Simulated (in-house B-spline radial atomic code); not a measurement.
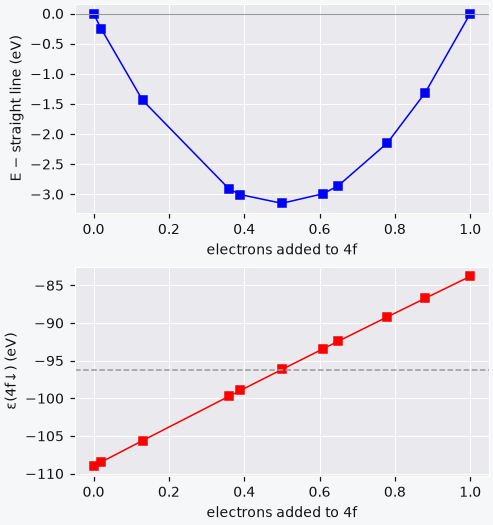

All numbers are computed, not measured: scalar-relativistic (spin-free one-electron X2C) TPSSh, spin-polarised, spherical fractional occupations, Fermi nucleus, basis-set limit (an in-house B-spline radial code). The occupation of the 4f shell is varied from Ta⁶⁺ ([Xe] 4f13 (high spin)) to Ta⁵⁺ ([Xe] 4f14), with spherical fractional occupations. The plot shows the total energy less the straight line between the end points, and the eigenvalue of 4f↓ (the dashed line is minus the energy to take the whole electron out).

Q: What does the shape say about the method?

A: The curve is convex (below the straight line), with the largest deviation among the points computed, −3.15 eV, at 0.5. The end points differ by 96.2 eV, the energy to take the electron out. The eigenvalue, which is the slope of the energy (Janak's theorem), moves from −109.0 eV at 0 to −83.8 eV at 1; for a straight line it would stay constant, and a parabola would sag by an eighth of this change, scaled to a whole electron, 3.15 eV. Convexity is the mark of the delocalisation error, which puts fractional charges too low; for p, d and f shells the spherical spreading of the fraction adds to it. Exact exchange at spherical fractional occupations leaves self-interaction in partly filled shells, which adds to the curvature.

Timing: 11 timed runs behind this needed 0.34 to 0.36 s of wall time each (median 0.36 s), on one thread (processor not recorded).
